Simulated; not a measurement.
System: PbO.

```
CELL_PARAMETERS angstrom
3.91020 3.91020 0.00000
-4.06980 4.06980 0.00000
0.00000 0.00000 5.01000
ATOMIC_POSITIONS crystal
Pb 0.00000 0.75000 0.76000
Pb 0.50000 0.25000 0.76000
Pb 0.00000 0.25000 0.24000
Pb 0.50000 0.75000 0.24000
O 0.25000 0.00000 0.00000
O 0.75000 0.50000 0.00000
O 0.25000 0.50000 0.00000
O 0.75000 0.00000 0.00000
```

Space group Cmme; not relaxed (largest force 0.3 eV/Å).

The calculation used Kohn-Sham DFT of a periodic cell, PBEsol, built-in PAW.

What will maps of the valence pseudo-density and electron localisation function show?

Pb–O (2.33 Å): the density is about 0.45 e/Å³ at the midpoint; the ELF peaks at about 0.85 in the valence shell of O, 0.6 Å from its nucleus, and drops to about 0.20 between the two atoms.

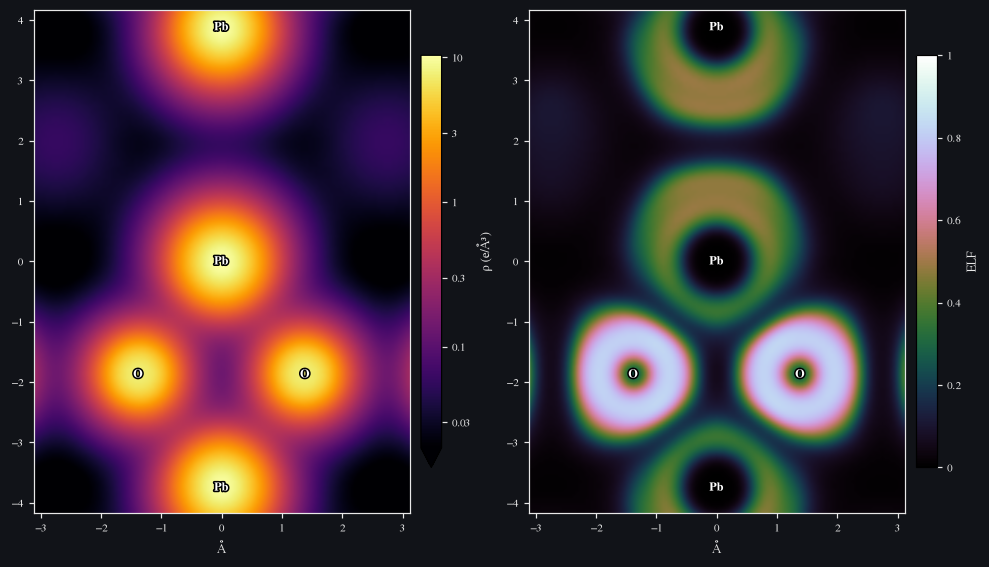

Computed valence pseudo-density and electron localisation function on the (011) plane of the conventional cell, in this order. 

The PBEsol band structure behind this (4 atoms in its input) took 18 s of wall time on 2 threads of AMD EPYC 7R43 (Zen 3), with a peak memory of 0.5 GiB. The host was shared with other jobs. The program was a development build.
